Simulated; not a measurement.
**ClFH₃N₂Ta: a spread of methods and bases**

How do the results and run time of ClFH₃N₂Ta respond when the settings are drawn wide?

Computed with an electronic-structure code, Gaussian basis. Level: the settings change from run to run.

### Step 1. The geometry

The structure was relaxed beforehand with PBE0-D4 in a triple-zeta def2 set. Ta takes a core potential in def2 sets; no spin-orbit term is included.

SMILES `[NH]=[Ta]([NH2])([F])[Cl]`, 8 atoms, charge 0, spin multiplicity 1.

Atoms are counted from 1 here; the program's logs count them from 0.

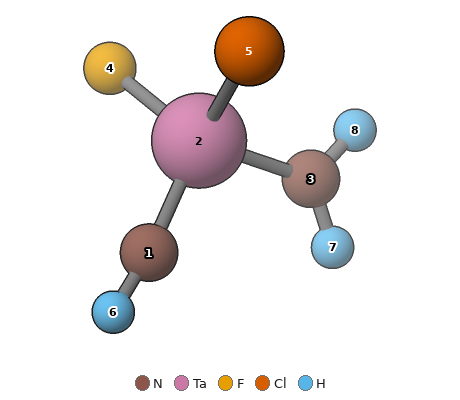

The geometry (nitrogen brown, tantalum pink, fluorine amber, chlorine orange, hydrogen blue); atoms are numbered from 1 in the order of the file.

### Step 2. B2GP-PLYP/def2-mTZVP

Options: atoms shaken by 0.15 Å.

Contents of in.yaml:

```yaml
crystal:
  periodic: [false, false, false]
  atoms:
    - {symbol: N, position_ang: [-0.533415, 1.523128, 0.551380]}
    - {symbol: Ta, position_ang: [-0.105392, 0.374647, -0.547490]}
    - {symbol: N, position_ang: [0.742363, -1.211046, 0.512302]}
    - {symbol: F, position_ang: [-2.003535, -0.843570, -1.022621]}
    - {symbol: Cl, position_ang: [0.858675, 1.050111, -2.413712]}
    - {symbol: H, position_ang: [-1.160704, 1.914741, 1.079516]}
    - {symbol: H, position_ang: [1.128223, -0.876707, 1.282096]}
    - {symbol: H, position_ang: [1.426489, -1.935011, -0.158467]}
basis:
  gaussian: {orbitals: def2-mTZVP}
hamiltonian: {xc: {name: B2GP-PLYP}}
output: {forces: true}
```

The run is started by

```sh
$ dft run in.yaml --threads 4 --pin off --events-out ev --progress --plain --max-ram 10444MiB
```

Output:

```text
Functional definition: B2GP-PLYP
  name "B2GP-PLYP"
  cite "Karton, Tarnopolsky, Lamère, Schatz & Martin, J. Phys. Chem. A 112, 12868 (2008) doi:10.1021/jp801805p"
  cite "Becke, Phys. Rev. A 38, 3098 (1988) doi:10.1103/PhysRevA.38.3098"
  cite "Lee, Yang & Parr, Phys. Rev. B 37, 785 (1988) doi:10.1103/PhysRevB.37.785"
  parameter a = 0.65
  parameter c = 0.36
  exchange = (1 - a)*b88_x + a*exact_x
  correlation = (1 - c)*lyp_c + c*(mp2_os + mp2_ss)
1183 factors; integrals over basis functions are off by at most 9.7e-4 eV
mean field evaluation 1: about -19781.9963 eV, gradient 8.8e1 eV
mean field evaluation 2: about -19782.0482 eV, gradient 8.8e1 eV
mean field evaluation 4: about -19795.9268 eV, gradient 1.5e1 eV
mean field evaluation 8: about -19796.4323 eV, gradient 1.9e0 eV
mean field evaluation 16: about -19796.4398 eV, gradient 2.8e-3 eV
mean field -19796.43982578 eV, -727.5057450885 hartree, gradient 8.3e-6 eV, S^2 0.000000; 0 other end points of the search recorded, 0 dependent functions left out
8 core orbitals not correlated: weight in the atoms' cores, before any rotation towards them, 1.000 or more for the frozen orbitals, at most 0.000 for the correlated occupied ones
reference -19796.43994984 eV, -727.5057496476 hartree; 20, 20 occupied and 96, 96 virtual orbitals, 1183 factors
second order -32.02506684 eV of doubles, -0.00000000 eV of singles
the calculation of the forces begins
Total energy: -19807.96897390 eV, -727.9294334672 hartree
Atom 0 at    -0.533415     1.523128     0.551380 Å, force     2.126461     2.605157     1.558558 eV/Å
Atom 1 at    -0.105392     0.374647    -0.547490 Å, force    -2.673786   -11.559685    -3.670416 eV/Å
Atom 2 at     0.742363    -1.211046     0.512302 Å, force    -0.233781    -1.805573    -8.142550 eV/Å
Atom 3 at    -2.003535    -0.843570    -1.022621 Å, force     3.100704     2.397151     0.592866 eV/Å
Atom 4 at     0.858675     1.050111    -2.413712 Å, force     1.455757     1.271871    -2.307199 eV/Å
Atom 5 at    -1.160704     1.914741     1.079516 Å, force    -4.116920     3.390615     4.097180 eV/Å
Atom 6 at     1.128223    -0.876707     1.282096 Å, force     2.807796     0.870858     4.816165 eV/Å
Atom 7 at     1.426489    -1.935011    -0.158467 Å, force    -2.466232     2.829604     3.055396 eV/Å
Dipole moment:     0.702417     0.351866     0.383862 e Å
```

It took 8 s on 4 threads of Intel Xeon Platinum 8375C at 2.90GHz, shared host; peak memory 0.35 GiB.

Largest force 12.420 eV/Å, dipole 4.20 D.

### Step 3. B97/x2c-TZVPPall

Options: charge -1, multiplicity 2, restricted open-shell orbitals.

Contents of in.yaml:

```yaml
crystal:
  periodic: [false, false, false]
  atoms:
    - {symbol: N, position_ang: [-0.772008, 1.350911, 0.649178]}
    - {symbol: Ta, position_ang: [-0.332112, 0.116711, -0.520994]}
    - {symbol: N, position_ang: [0.900027, -1.033108, 0.478721]}
    - {symbol: F, position_ang: [-1.842426, -0.871718, -1.070018]}
    - {symbol: Cl, position_ang: [0.734620, 1.057147, -2.353946]}
    - {symbol: H, position_ang: [-1.114817, 2.087279, 1.243024]}
    - {symbol: H, position_ang: [1.194524, -0.901675, 1.433345]}
    - {symbol: H, position_ang: [1.324391, -1.862746, 0.084892]}
basis:
  gaussian: {orbitals: x2c-TZVPPall}
total_charge: -1
magnetization: {spin_polarized: false, initial_magnetization: 1}
hamiltonian: {xc: {name: B97}}
output: {forces: true}
```

Same command.

Output:

```text
Functional definition: B97
  name "B97"
  cite "Becke, J. Chem. Phys. 107, 8554 (1997) doi:10.1063/1.475007"
  parameter cx = 0.1943
  parameter cx0 = 0.8094
  parameter cx1 = 0.5073
  parameter cx2 = 0.7481
  parameter css0 = 0.1737
  parameter css1 = 2.3487
  parameter css2 = -2.4868
  parameter cos0 = 0.9454
  parameter cos1 = 0.7471
  parameter cos2 = -4.5961
  exchange = spin_sum(e_x_unif_s*poly(b97_u_x, cx0, cx1, cx2)) + cx*exact_x
  correlation = spin_sum(e_c_pw_same_spin*poly(b97_u_same, css0, css1, css2))
      + integral(e_c_pw_opposite_spin*poly(b97_u_opposite, cos0, cos1, cos2))
1895 factors; their error is unknown
mean field evaluation 1: about -442996.3754 eV, gradient 9.1e1 eV
mean field evaluation 2: about -442826.7024 eV, gradient 3.0e2 eV
mean field evaluation 4: about -443009.1934 eV, gradient 3.6e1 eV
mean field evaluation 8: about -443011.7043 eV, gradient 3.6e0 eV
mean field evaluation 16: about -443011.7388 eV, gradient 2.4e-1 eV
mean field evaluation 32: about -443012.1900 eV, gradient 3.9e-4 eV
mean field evaluation 64: about -442899.5369 eV, gradient 1.9e2 eV
mean field evaluation 96: about -443012.1012 eV, gradient 1.8e0 eV
mean field evaluation 128: about -443011.1802 eV, gradient 1.3e1 eV
mean field -443012.19000221 eV, -16280.3976981338 hartree, gradient 3.1e-6 eV, S^2 0.750000; 10 other end points of the search recorded, 0 dependent functions left out
the calculation of the forces begins
reference -443012.19005863 eV, -16280.3977002072 hartree; 59, 58 occupied and 215, 216 virtual orbitals, 1895 factors
Total energy: -443012.19005863 eV, -16280.3977002072 hartree
Relativity: scalar
Atom 0 at    -0.772008     1.350911     0.649178 Å, force    -0.613564     1.949518     1.558791 eV/Å
Atom 1 at    -0.332112     0.116711    -0.520994 Å, force     1.025679    -0.413762     0.514155 eV/Å
Atom 2 at     0.900027    -1.033108     0.478721 Å, force     0.474436    -1.109658    -0.178933 eV/Å
Atom 3 at    -1.842426    -0.871718    -1.070018 Å, force    -1.627303    -1.136311    -0.931088 eV/Å
Atom 4 at     0.734620     1.057147    -2.353946 Å, force     0.502779     0.645000    -1.527622 eV/Å
Atom 5 at    -1.114817     2.087279     1.243024 Å, force     0.009043    -0.017971    -0.041273 eV/Å
Atom 6 at     1.194524    -0.901675     1.433345 Å, force    -0.014244     0.013445     0.330780 eV/Å
Atom 7 at     1.324391    -1.862746     0.084892 Å, force     0.243173     0.069739     0.275190 eV/Å
Dipole moment:     0.111564    -0.264824     0.163897 e Å
```

Wall time 90 s (4 threads of Intel Xeon Platinum 8375C at 2.90GHz, shared host); peak memory 2.1 GiB.

Largest force 2.570 eV/Å.

### Step 4. PBE-QIDH/def2-TZVP

in.yaml: that of step 3 with these lines changed.

```diff
@@ -12,6 +12,3 @@
 basis:
-  gaussian: {orbitals: x2c-TZVPPall}
-total_charge: -1
-magnetization: {spin_polarized: false, initial_magnetization: 1}
-hamiltonian: {xc: {name: B97}}
-output: {forces: true}
+  gaussian: {orbitals: def2-TZVP}
+hamiltonian: {xc: {name: PBE-QIDH}}
```

Same command.

Output:

```text
Functional definition: PBE-QIDH
  name "PBE-QIDH"
  cite "Brémond, Sancho-García, Pérez-Jiménez & Adamo, J. Chem. Phys. 141, 031101 (2014) doi:10.1063/1.4890314"
  cite "Perdew, Burke & Ernzerhof, Phys. Rev. Lett. 77, 3865 (1996) doi:10.1103/PhysRevLett.77.3865"
  parameter a = 3^(-1/3)
  parameter c = 1/3
  exchange = (1 - a)*pbe_x + a*exact_x
  correlation = (1 - c)*pbe_c + c*(mp2_os + mp2_ss)
1338 factors; integrals over basis functions are off by at most 1.2e-3 eV
mean field evaluation 1: about -19788.6613 eV, gradient 7.8e1 eV
mean field evaluation 2: about -19788.7866 eV, gradient 7.8e1 eV
mean field evaluation 4: about -19799.3322 eV, gradient 1.7e1 eV
mean field evaluation 8: about -19799.9909 eV, gradient 1.5e0 eV
mean field evaluation 16: about -19799.9959 eV, gradient 2.3e-3 eV
mean field -19799.99587969 eV, -727.6364276593 hartree, gradient 4.1e-6 eV, S^2 0.000000; 0 other end points of the search recorded, 0 dependent functions left out
8 core orbitals not correlated: weight in the atoms' cores, before any rotation towards them, 1.000 or more for the frozen orbitals, at most 0.000 for the correlated occupied ones
reference -19799.99589203 eV, -727.6364281127 hartree; 20, 20 occupied and 160, 160 virtual orbitals, 1338 factors
second order -37.53238499 eV of doubles, -0.00000000 eV of singles
Total energy: -19812.50668702 eV, -728.0961913487 hartree
```

Wall time 3.7 s (4 threads of Intel Xeon Platinum 8375C at 2.90GHz, shared host); peak memory 0.44 GiB.

### Step 5. B2PLYP/def2-SVPD

Set apart from the defaults: unrestricted orbitals, density fitting with def2-universal-jkfit, a grid of angular degree 23, a point charge of -1.00 e beside it.

in.yaml: that of step 4 with these lines changed.

```diff
@@ -12,3 +12,4 @@
 basis:
-  gaussian: {orbitals: def2-TZVP}
-hamiltonian: {xc: {name: PBE-QIDH}}
+  gaussian: {orbitals: def2-SVPD, fitting: {mean_field: def2-universal-jkfit}, final_grid: {core_spheres: 8, valence_spheres: 7, degree: 23}, point_charges: [{charge: -1.00, position_ang: [4.820, 0.563, 0.800]}]}
+magnetization: {spin_polarized: true, initial_magnetization: 0}
+hamiltonian: {xc: {name: B2PLYP}}
```

Same command.

Output:

```text
Functional definition: B2PLYP
  name "B2PLYP"
  cite "Grimme, J. Chem. Phys. 124, 034108 (2006) doi:10.1063/1.2148954"
  cite "Becke, Phys. Rev. A 38, 3098 (1988) doi:10.1103/PhysRevA.38.3098"
  cite "Lee, Yang & Parr, Phys. Rev. B 37, 785 (1988) doi:10.1103/PhysRevB.37.785"
  parameter a = 0.53
  parameter c = 0.27
  exchange = (1 - a)*b88_x + a*exact_x
  correlation = (1 - c)*lyp_c + c*(mp2_os + mp2_ss)
640 factors; integrals over basis functions are off by at most 1.7e-1 eV
mean field evaluation 1: about -19784.1657 eV, gradient 5.6e1 eV
mean field evaluation 2: about -19784.1676 eV, gradient 5.6e1 eV
mean field evaluation 4: about -19795.5042 eV, gradient 1.6e1 eV
mean field evaluation 8: about -19796.6354 eV, gradient 9.9e-2 eV
mean field evaluation 16: about -19796.6355 eV, gradient 2.2e-4 eV
mean field -19796.63551749 eV, -727.5129366261 hartree, gradient 6.1e-6 eV, S^2 0.000000; 1 other end points of the search recorded, 0 dependent functions left out
8 core orbitals not correlated: weight in the atoms' cores, before any rotation towards them, 1.000 or more for the frozen orbitals, at most 0.000 for the correlated occupied ones
reference -19796.63569607 eV, -727.5129431889 hartree; 20, 20 occupied and 121, 121 virtual orbitals, 640 factors
second order -34.73081492 eV of doubles, -0.00000000 eV of singles
Total energy: -19806.01301610 eV, -727.8575533438 hartree
```

Wall time 3.5 s (4 threads of Intel Xeon Platinum 8375C at 2.90GHz, shared host); peak memory 0.32 GiB.

⟨S²⟩ 0.000.

### Step 6. BHLYP/def2-mTZVPP

This run has D3(BJ) dispersion.

in.yaml: that of step 5 with these lines changed.

```diff
@@ -12,4 +12,3 @@
 basis:
-  gaussian: {orbitals: def2-SVPD, fitting: {mean_field: def2-universal-jkfit}, final_grid: {core_spheres: 8, valence_spheres: 7, degree: 23}, point_charges: [{charge: -1.00, position_ang: [4.820, 0.563, 0.800]}]}
-magnetization: {spin_polarized: true, initial_magnetization: 0}
-hamiltonian: {xc: {name: B2PLYP}}
+  gaussian: {orbitals: def2-mTZVPP}
+hamiltonian: {xc: {name: BHLYP}, dispersion: d3bj}
```

Launched as before.

Output:

```text
Functional definition: BHLYP
  name "BHLYP"
  cite "Becke, J. Chem. Phys. 98, 1372 (1993) doi:10.1063/1.464304"
  cite "Becke, Phys. Rev. A 38, 3098 (1988) doi:10.1103/PhysRevA.38.3098"
  cite "Lee, Yang & Parr, Phys. Rev. B 37, 785 (1988) doi:10.1103/PhysRevB.37.785"
  parameter a = 0.5
  exchange = (1 - a)*b88_x + a*exact_x
  correlation = lyp_c
1465 factors; their error is unknown
mean field evaluation 1: about -19808.1334 eV, gradient 8.6e1 eV
mean field evaluation 2: about -19761.7315 eV, gradient 1.7e2 eV
mean field evaluation 4: about -19821.4693 eV, gradient 1.0e1 eV
mean field evaluation 8: about -19821.6733 eV, gradient 1.8e-1 eV
mean field evaluation 16: about -19821.8636 eV, gradient 1.6e-4 eV
mean field -19821.86356885 eV, -728.4400504134 hartree, gradient 6.6e-5 eV, S^2 0.000000; 0 other end points of the search recorded, 0 dependent functions left out
reference -19821.86373414 eV, -728.4400564880 hartree; 28, 28 occupied and 122, 122 virtual orbitals, 1465 factors
Total energy: -19822.17555106 eV, -728.4515155482 hartree
```

Run time: 1.7 s. Hardware: 4 threads of Intel Xeon Platinum 8375C at 2.90GHz, shared host; peak memory 0.32 GiB.

### Step 7. B2PLYP/x2c-TZVPPall

Options: atoms shaken by 0.08 Å, a point charge of 1.00 e beside it.

Contents of in.yaml:

```yaml
crystal:
  periodic: [false, false, false]
  atoms:
    - {symbol: N, position_ang: [-0.733783, 1.429072, 0.496635]}
    - {symbol: Ta, position_ang: [-0.255279, 0.102235, -0.626636]}
    - {symbol: N, position_ang: [0.889811, -0.997982, 0.550215]}
    - {symbol: F, position_ang: [-1.819107, -0.783625, -1.119534]}
    - {symbol: Cl, position_ang: [0.741041, 1.099703, -2.457284]}
    - {symbol: H, position_ang: [-1.052285, 2.020692, 1.289231]}
    - {symbol: H, position_ang: [1.222611, -0.828168, 1.525449]}
    - {symbol: H, position_ang: [1.220678, -1.857045, 0.100786]}
basis:
  gaussian: {orbitals: x2c-TZVPPall, point_charges: [{charge: 1.00, position_ang: [5.460, 0.596, 0.272]}]}
hamiltonian: {xc: {name: B2PLYP}}
output: {forces: true}
```

Same command.

Output:

```text
Functional definition: B2PLYP
  name "B2PLYP"
  cite "Grimme, J. Chem. Phys. 124, 034108 (2006) doi:10.1063/1.2148954"
  cite "Becke, Phys. Rev. A 38, 3098 (1988) doi:10.1103/PhysRevA.38.3098"
  cite "Lee, Yang & Parr, Phys. Rev. B 37, 785 (1988) doi:10.1103/PhysRevB.37.785"
  parameter a = 0.53
  parameter c = 0.27
  exchange = (1 - a)*b88_x + a*exact_x
  correlation = (1 - c)*lyp_c + c*(mp2_os + mp2_ss)
1895 factors; integrals over basis functions are off by at most 9.3e-4 eV
mean field evaluation 1: about -442946.1435 eV, gradient 9.1e1 eV
mean field evaluation 2: about -442946.2073 eV, gradient 9.1e1 eV
mean field evaluation 4: about -442959.1492 eV, gradient 3.2e1 eV
mean field evaluation 8: about -442960.9862 eV, gradient 1.3e0 eV
mean field evaluation 16: about -442960.9997 eV, gradient 1.6e-3 eV
mean field -442960.99974948 eV, -16278.5164910439 hartree, gradient 4.7e-6 eV, S^2 0.000000; 0 other end points of the search recorded, 0 dependent functions left out
31 core orbitals not correlated: weight in the atoms' cores, before any rotation towards them, 1.000 or more for the frozen orbitals, at most 0.000 for the correlated occupied ones
reference -442960.99994073 eV, -16278.5164980720 hartree; 27, 27 occupied and 216, 216 virtual orbitals, 1895 factors
second order -48.56035529 eV of doubles, -0.00000000 eV of singles
the calculation of the forces begins
mean field evaluation 32: about -442960.9997 eV, gradient 4.7e-6 eV
Total energy: -442974.11123665 eV, -16278.9983293102 hartree
Relativity: scalar
Atom 0 at    -0.733783     1.429072     0.496635 Å, force     0.517238    -0.925266     0.069048 eV/Å
Atom 1 at    -0.255279     0.102235    -0.626636 Å, force    -1.192636     2.145415     1.850539 eV/Å
Atom 2 at     0.889811    -0.997982     0.550215 Å, force     0.669184     0.210466     0.270033 eV/Å
Atom 3 at    -1.819107    -0.783625    -1.119534 Å, force    -0.052581    -0.348422    -0.118150 eV/Å
Atom 4 at     0.741041     1.099703    -2.457284 Å, force     0.361133    -0.077450    -0.158781 eV/Å
Atom 5 at    -1.052285     2.020692     1.289231 Å, force     0.223838    -0.567428    -1.193454 eV/Å
Atom 6 at     1.222611    -0.828168     1.525449 Å, force    -0.553945    -0.630110    -1.471901 eV/Å
Atom 7 at     1.220678    -1.857045     0.100786 Å, force     0.080220     0.154683     0.801792 eV/Å
Dipole moment:     0.040695    -0.316777     0.437263 e Å
```

Wall time 35 s (4 threads of Intel Xeon Platinum 8375C at 2.90GHz, shared host); peak memory 1.2 GiB.

Largest force 3.074 eV/Å, dipole 2.60 D.

### Step 8. wB97X-V/def2-TZVP

Set apart from the defaults: multiplicity 3, restricted open-shell orbitals, the search for lower states set to full.

Contents of in.yaml:

```yaml
crystal:
  periodic: [false, false, false]
  atoms:
    - {symbol: N, position_ang: [-0.772008, 1.350911, 0.649178]}
    - {symbol: Ta, position_ang: [-0.332112, 0.116711, -0.520994]}
    - {symbol: N, position_ang: [0.900027, -1.033108, 0.478721]}
    - {symbol: F, position_ang: [-1.842426, -0.871718, -1.070018]}
    - {symbol: Cl, position_ang: [0.734620, 1.057147, -2.353946]}
    - {symbol: H, position_ang: [-1.114817, 2.087279, 1.243024]}
    - {symbol: H, position_ang: [1.194524, -0.901675, 1.433345]}
    - {symbol: H, position_ang: [1.324391, -1.862746, 0.084892]}
basis:
  gaussian: {orbitals: def2-TZVP}
magnetization: {spin_polarized: false, initial_magnetization: 2}
hamiltonian: {xc: {name: wB97X-V}}
scf: {lower_state_search: full}
output: {forces: true}
```

The command is unchanged.

Output:

```text
Functional definition: wB97X-V
  name "wB97X-V"
  cite "Mardirossian & Head-Gordon, Phys. Chem. Chem. Phys. 16, 9904 (2014) doi:10.1039/C3CP54374A"
  cite "Becke, J. Chem. Phys. 107, 8554 (1997) doi:10.1063/1.475007"
  cite "Vydrov & Van Voorhis, J. Chem. Phys. 133, 244103 (2010) doi:10.1063/1.3521275"
  parameter omega = 0.3/bohr
  parameter cx = 0.167
  parameter cx1 = 0.603
  parameter cx2 = 1.194
  parameter css0 = 0.556
  parameter css1 = -0.257
  parameter cos0 = 1.219
  parameter cos1 = -1.850
  parameter b = 6.0
  parameter c = 0.01
  exchange = spin_sum(e_x_unif_sr(omega)*poly(b97_u_x, 1 - cx, cx1, cx2)) + cx*exact_x_sr(omega) + exact_x_lr(omega)
  correlation = spin_sum(e_c_pw_same_spin*poly(b97_u_same, css0, css1))
      + integral(e_c_pw_opposite_spin*poly(b97_u_opposite, cos0, cos1)) + vv10(b, c)
1222 factors; their error is unknown
267 factors; integrals over basis functions are off by at most 2.5e-5 eV
mean field evaluation 1: about -19805.6977 eV, gradient 8.0e1 eV
mean field evaluation 2: about -19783.2414 eV, gradient 1.3e2 eV
mean field evaluation 4: about -19817.5524 eV, gradient 2.5e1 eV
mean field evaluation 8: about -19819.4219 eV, gradient 1.9e0 eV
mean field evaluation 16: about -19819.4782 eV, gradient 6.2e-2 eV
mean field evaluation 32: about -19819.5121 eV, gradient 5.1e-4 eV
mean field evaluation 64: about -19819.4831 eV, gradient 2.0e-1 eV
mean field evaluation 96: about -19660.5540 eV, gradient 1.1e3 eV
mean field evaluation 128: about -19671.0638 eV, gradient 1.2e3 eV
mean field evaluation 160: about -19639.9809 eV, gradient 1.1e3 eV
mean field evaluation 192: about -19625.1983 eV, gradient 1.2e3 eV
mean field evaluation 224: about -19613.4184 eV, gradient 1.1e3 eV
mean field evaluation 256: about -19657.1636 eV, gradient 1.1e3 eV
mean field evaluation 288: about -19645.5587 eV, gradient 1.1e3 eV
mean field evaluation 320: about -19676.4839 eV, gradient 1.3e3 eV
mean field evaluation 352: about -19610.9259 eV, gradient 1.2e3 eV
mean field evaluation 384: about -19649.2807 eV, gradient 1.2e3 eV
mean field evaluation 416: about -19667.0262 eV, gradient 1.3e3 eV
mean field evaluation 448: about -19703.6098 eV, gradient 1.3e3 eV
mean field evaluation 480: about -19592.9074 eV, gradient 1.2e3 eV
mean field evaluation 512: about -19709.3131 eV, gradient 1.3e3 eV
mean field evaluation 544: about -19691.3086 eV, gradient 1.3e3 eV
mean field evaluation 576: about -19819.4775 eV, gradient 3.0e-1 eV
mean field evaluation 608: about -19819.4842 eV, gradient 7.2e-2 eV
mean field evaluation 640: about -19819.4797 eV, gradient 5.9e-2 eV
mean field -19819.51214804 eV, -728.3536372927 hartree, gradient 8.4e-6 eV, S^2 2.000000; 15 other end points of the search recorded, 0 dependent functions left out
the calculation of the forces begins
reference -19819.51214634 eV, -728.3536372301 hartree; 29, 27 occupied and 159, 161 virtual orbitals, 1222 factors
Total energy: -19819.51214634 eV, -728.3536372301 hartree
Atom 0 at    -0.772008     1.350911     0.649178 Å, force    -2.461775     6.737290     5.994190 eV/Å
Atom 1 at    -0.332112     0.116711    -0.520994 Å, force     2.587465    -6.332346    -5.451976 eV/Å
Atom 2 at     0.900027    -1.033108     0.478721 Å, force     0.001915    -0.477287    -0.427798 eV/Å
Atom 3 at    -1.842426    -0.871718    -1.070018 Å, force    -0.632988    -0.446456    -0.134942 eV/Å
Atom 4 at     0.734620     1.057147    -2.353946 Å, force     0.248111     0.363575    -0.461350 eV/Å
Atom 5 at    -1.114817     2.087279     1.243024 Å, force    -0.018174     0.245629     0.102713 eV/Å
Atom 6 at     1.194524    -0.901675     1.433345 Å, force    -0.062962    -0.066113     0.242865 eV/Å
Atom 7 at     1.324391    -1.862746     0.084892 Å, force     0.338408    -0.024291     0.136298 eV/Å
Dipole moment:     0.012504     0.151630     0.874194 e Å
```

Run time: 2.6 min. Hardware: 4 threads of Intel Xeon Platinum 8375C at 2.90GHz, shared host; peak memory 1.1 GiB.

Largest force 9.348 eV/Å, dipole 4.26 D.

[end of part 1 of 2]
